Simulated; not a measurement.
# Run report: SnPtSe₃, single-point calculation

The run: single-point calculation of SnPtSe₃ (Pm-3m, 5 atoms in the cell). Method and program: DFT, PBE, plane waves, PAW, no spin polarisation.

The structure was made by a generator, so it may or may not be a known phase. Figures and captions count atoms from 1; the log counts them from 0 in places.

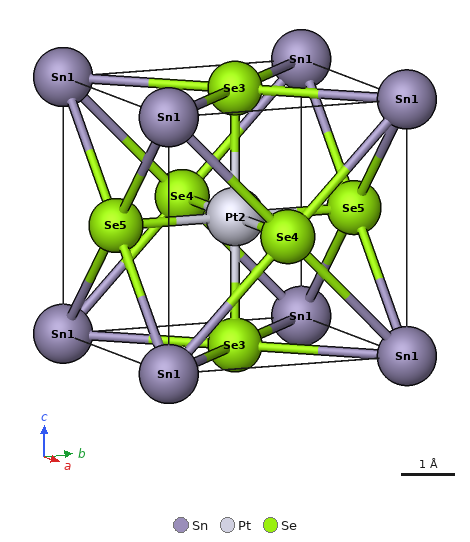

*The structure as given in the input (ball-and-stick view of the cell of the calculation, seen slightly off an axis; atoms are numbered from 1 in the order of the input).*

### The input
```yaml
crystal:
  lattice:
    - [5.0088553254, 0.0, 0.0]
    - [0.0, 5.0088553254, 0.0]
    - [0.0, 0.0, 5.0088553254]
  atoms:
    - { symbol: Sn, position: [0.0, 0.0, 0.0] }
    - { symbol: Pt, position: [0.5, 0.5, 0.5] }
    - { symbol: Se, position: [0.5, 0.5, 0.0] }
    - { symbol: Se, position: [0.0, 0.5, 0.5] }
    - { symbol: Se, position: [0.5, 0.0, 0.5] }
basis:
  ecutwfc: 420
  ecutrho_ratio: 6
kpoints:
  mp_grid: { grid: [8, 8, 8] }
hamiltonian:
  xc: pbe
scf:
  occupations: { method: gaussian, width: 0.1 }
  convergence: { dr2_threshold: 1.0e-05 }
output:
  forces: true
  eigenvalues: true
  stress: true
```

Run as:
```bash
dft run input.yaml --threads 1 --pin off --max-ram 2560MiB --backend cpu --events-out ev --progress --plain --runs-dir out
```

### Output
```
Warning: scf.convergence.dr2_threshold = 1e-5 eV is looser than this run's default, which is 1e-7 eV or tighter. The error in the forces grows as the threshold's square root, so leave the key out unless less accurate forces are enough
Warning: output.stress: scf.convergence.dr2_threshold = 1e-5 eV is looser than the 5e-10 eV advised for a printed stress (1e-10 eV for each atom of the cell: 5). What an SCF threshold leaves in a stress goes as its square root, and in the free energy as the threshold itself, and one threshold admits the most on a small cell: of the crystals measured, under no hybrid functional and no lock of the moments, on runs that ended without the residual-converged pass, on stresses that held no estimate of that error, the worst erred by over 100 MPa in a component at 1e-7 eV an atom and by under 5 at 1e-10. Set scf.convergence.dr2_threshold to 5e-10 eV or tighter. The threshold is an SCF's pass mark: one that does not reach it within its budget of iterations ends unconverged, or closes short of it on a stop that the run arms, and scf.convergence.dr2_threshold's page says what that costs each kind of run
Engine: dft, x86_64-unknown-linux-gnu
Pseudopotentials: kind: paw
Pseudopotential: Sn, paw, valence charge 14, recommended cutoff 420 eV (normal), Sn.paw
Pseudopotential: Pt, paw, valence charge 18, recommended cutoff 420 eV (normal), Pt.paw
Pseudopotential: Se, paw, valence charge 16, recommended cutoff 420 eV (normal), Se.paw
Functional definition: PBE
  parameter kappa = 0.804
  parameter beta = 0.06672455060314922
  exchange = pbe_x(kappa = kappa, mu = beta*pi^2/3)
  correlation = pbe_c(beta = beta)
Crystal: 5 atoms, lattice volume = 125.665 Å³
Basis set: ecut = 420 eV, 2517 PW (Γ), exchange–correlation on 90×90×90 points (8 copies of the dense FFT grid, shifted against one another)
Bands: 48, of which v1, the nominal top of the filled ones, is band 40 counted from 1 (39 counted from 0)
Symmetry: 48 space group operations
Space group: Pm-3m (ITA 221), of the structure as read, at distance tolerance 5.0e-5 Å
k-points: 35 of 512
Non-local potential: Sn, projectors of the file, l = 0: 2, l = 1: 2, l = 2: 2, l = 3: 2
Non-local potential: Pt, projectors of the file, l = 0: 3, l = 1: 2, l = 2: 2, l = 3: 1
Non-local potential: Se, projectors of the file, l = 0: 2, l = 1: 2, l = 2: 3, l = 3: 1
PAW form: soft (Blöchl's): semilocal exchange-correlation on the pseudo side does not see the compensation charge
PAW one-centre angular grid: Sn, 590 points (default); XC on 64 Gauss nodes
PAW one-centre angular grid: Pt, 590 points (default); XC on 64 Gauss nodes
PAW one-centre angular grid: Se, 590 points (default); XC on 64 Gauss nodes
Initial density: superposition of atomic densities (neutral atoms: chi_scale 0, normalization atom), corrected by the library's trained network
Initial wavefunctions: pseudopotential atomic-orbital guess
Functional: x = pbe(κ = 0.804, μ = 0.2195149727645171), c = pbe(β = 0.06672455060314922)
SCF iter   1: F=—  HF=-34953.620441 eV  |F-HF|=—  |Δ(HF+E_count)|=         —  Δρ=8.56e-3  dr2=8.32e-2  ethr=1.77e-3  ⟨swp⟩=7.1  Hψ=6248  notcnv=0  defer=3
preconditioner: auto → LDOS  [metal: Δε(μ)=0.047 eV  Ē_g=8.614 eV  σ=0.100 eV  W_gap=0.26  n_scr=32 (ndim 8)  ℏωp=18.7 eV  f_vac=0.011  D(μ)=4.51/eV (n_scr^D=32)  β→1.0]
SCF iter   2: F=—  HF=-34953.606894 eV  |F-HF|=—  |Δ(HF+E_count)|=   1.35e-2  Δρ=2.55e-3  dr2=9.14e-3  ethr=1.04e-4  ⟨swp⟩=2.0  Hψ=2357  notcnv=0  defer=41
preconditioner: auto → Kerker (q_TF=auto, 2.530 Å⁻¹)  [metal: Δε(μ)=0.025 eV  Ē_g=8.655 eV  σ=0.100 eV  W_gap=0.14  n_scr=32 (ndim 8)  ℏωp=18.7 eV  f_vac=0.010  D(μ)=5.07/eV (n_scr^D=32)  β→0.5]
SCF iter   3: F=—  HF=-34953.605534 eV  |F-HF|=—  |Δ(HF+E_count)|=   1.36e-3  Δρ=1.32e-3  dr2=2.80e-3  ethr=1.14e-5  ⟨swp⟩=2.1  Hψ=2960  notcnv=0  defer=41
SCF iter   4: F=—  HF=-34953.605126 eV  |F-HF|=—  |Δ(HF+E_count)|=   4.08e-4  Δρ=2.86e-4  dr2=1.19e-4  ethr=3.50e-6  ⟨swp⟩=2.0  Hψ=1900  notcnv=0  defer=41
SCF iter   5: F=—  HF=-34953.605143 eV  |F-HF|=—  |Δ(HF+E_count)|=   1.68e-5  Δρ=8.33e-5  dr2=1.80e-5  ethr=1.49e-7  ⟨swp⟩=2.1  Hψ=2244  notcnv=0  defer=41
SCF iter   6: F=-34953.605138 eV  HF=-34953.605139 eV  |F-HF|=9.65e-7  |Δ(HF+E_count)|=   4.05e-6  Δρ=3.92e-5  dr2=3.40e-6  ethr=1.25e-8  ⟨swp⟩=9.2  Hψ=7754  notcnv=0
SCF 1 converged in 6 iterations: F = -34953.605138 eV  dr2 = 3.40e-6
  greatest PAW one-centre occupation: 1.000 electrons in one spin orbital (limit 2), on the Pt atom at site 1 (counted from 0), in its partial waves of l = 0
SCF converged after 6 iterations
Free energy (F): -34953.605138 eV
Harris-Foulkes:  -34953.605139 eV  (|F-HF|=9.65e-7)
Internal energy: -34953.580592 eV  (E = F + TS)
E sigma→0 (E₀):  -34953.592865 eV
Entropy (-TS):   -0.024545 eV (-4.909 meV/atom)
Fermi energy:    9.316486 eV
--- Per-component energies (eV) ---
  E_band       = -1562.796188
  E_kinetic    = 1174.392783
  E_local      = -11054.729810  (includes V_loc(G=0)·N_el)
  E_nonlocal   = -1616.728981
  E_hartree    = 5304.467304
  E_xc         = -954.735284
  E_vxc        = -689.913987  (∫ρ·V_xc dr)
  E_paw        = -19322.531903  (= ΣΔE_a)
  E_vpaw       = 15.203555  (= ΣTr[D̂ρ^β])
  E_aug_tail   = -0.000153  (compensation charges beyond the density's cutoff)
  E_ewald      = -8483.714548
  E_smearing   = -0.024545  (= −TS)
  E_closure    = -0.000000  (closes the sum)
  Σ components = -34953.605138   (vs F -34953.605138, Δ=0.00e0)
--- Forces (eV/Å), atoms counted from 1 ---
  atom   1  Sn    -0.00000000    -0.00000000     0.00000000
  atom   2  Pt     0.00000000    -0.00000000    -0.00000000
  atom   3  Se    -0.00000000    -0.00000000     0.00000000
  atom   4  Se     0.00000000     0.00000000    -0.00000000
  atom   5  Se    -0.00000000    -0.00000000    -0.00000000
  max |Σ_I F_I| component: 8.36e-29 eV/Å
--- Stress (GPa, compression-positive) ---
       -0.001193       0.000000       0.000000
        0.000000      -0.001193       0.000000
        0.000000       0.000000      -0.001193
  P = ⅓ Tr σ = -0.0012 GPa (-0.012 kbar)
--- Band table (eV; the first three rows and the last of 35) ---
  k-point 0: bands = ["-89.0246", "-43.2980", "-43.2980", "-43.2980", "-38.2347", "-38.2339", "-38.2339", "-38.1867", "-38.1867", "-38.1867", "-38.1842", "-38.1842", "-38.1842", "-38.0654", "-38.0654", "-38.0654", "-38.0652", "-38.0652", "-38.0641", "-12.4022", "-12.4022", "-12.4000", "-12.4000", "-12.4000", "-4.5319", "-2.9523", "-2.9523", "3.3590", "5.0837", "5.0837", "5.0837", "6.1859", "6.1859", "6.1859", "7.2986", "7.2986", "8.3742", "8.3742", "8.3742", "8.5696", "8.5696", "8.5696", "10.9668", "12.7966", "12.7966", "12.7966", "14.4176", "14.4176"]
  k-point 1: bands = ["-89.0246", "-43.2983", "-43.2980", "-43.2980", "-38.2345", "-38.2339", "-38.2335", "-38.1867", "-38.1865", "-38.1865", "-38.1843", "-38.1843", "-38.1842", "-38.0654", "-38.0654", "-38.0654", "-38.0652", "-38.0652", "-38.0641", "-12.4022", "-12.4019", "-12.4000", "-12.4000", "-12.3999", "-4.4748", "-2.9679", "-2.9494", "3.2187", "4.9085", "5.1072", "5.1072", "6.1165", "6.1165", "6.1877", "7.2276", "7.2998", "8.2812", "8.4532", "8.4532", "8.5838", "8.5838", "8.6678", "11.6001", "12.3659", "12.6064", "12.6064", "14.7176", "14.7666"]
  k-point 2: bands = ["-89.0246", "-43.2992", "-43.2980", "-43.2980", "-38.2344", "-38.2339", "-38.2321", "-38.1866", "-38.1863", "-38.1863", "-38.1845", "-38.1845", "-38.1842", "-38.0654", "-38.0654", "-38.0654", "-38.0652", "-38.0651", "-38.0642", "-12.4021", "-12.4013", "-12.4003", "-12.4003", "-12.3999", "-4.3217", "-3.0210", "-2.9424", "2.9728", "4.3260", "5.1693", "5.1693", "5.9615", "5.9615", "6.1920", "7.3036", "7.4996", "8.0747", "8.6165", "8.6165", "8.6240", "8.6240", "8.7563", "11.5242", "12.2369", "12.2369", "13.0845", "15.5203", "15.6093"]
  k-point 34: bands = ["-89.0246", "-43.3006", "-43.3006", "-43.3006", "-38.2300", "-38.2300", "-38.2300", "-38.1854", "-38.1854", "-38.1854", "-38.1852", "-38.1852", "-38.1852", "-38.0658", "-38.0652", "-38.0652", "-38.0648", "-38.0648", "-38.0648", "-12.4015", "-12.4015", "-12.4015", "-12.3994", "-12.3994", "-3.0124", "-3.0124", "-3.0124", "2.1762", "3.1863", "3.7194", "3.7194", "4.1736", "4.1736", "4.1736", "7.9506", "7.9506", "7.9506", "9.8201", "9.8201", "9.8201", "13.3172", "13.3172", "13.3172", "13.8048", "13.8048", "15.0903", "15.0903", "15.0903"]
```

### Results in brief

```tsv
quantity	value
outcome	converged
space group (tolerance 0.01 Å)	Pm-3m (221)
electrons treated	80
free energy	−34953.6051 eV
Fermi energy	9.316 eV
gap on the k-point mesh	none (metallic)
pressure	0.00 GPa
largest force (length of the vector)	under 0.001 eV/Å
hardware	1 thread of Intel Xeon @ 2.50GHz (Skylake/Cascade Lake), 96 GiB of memory available, shared host
wall time	11 s
peak memory	0.58 GiB
```

### Remarks

Settings chosen away from the usual ones: basis.ecutrho_ratio set to 6; scf.convergence.dr2_threshold set to 1e-05. These settings are looser than, or depart from, a standard set-up, so the numbers are not reference values for this system. Warnings of the run: the SCF threshold is loose for the printed forces; the SCF threshold is looser than advised for the printed stress. Spin–orbit coupling is left out, which matters for Pt.
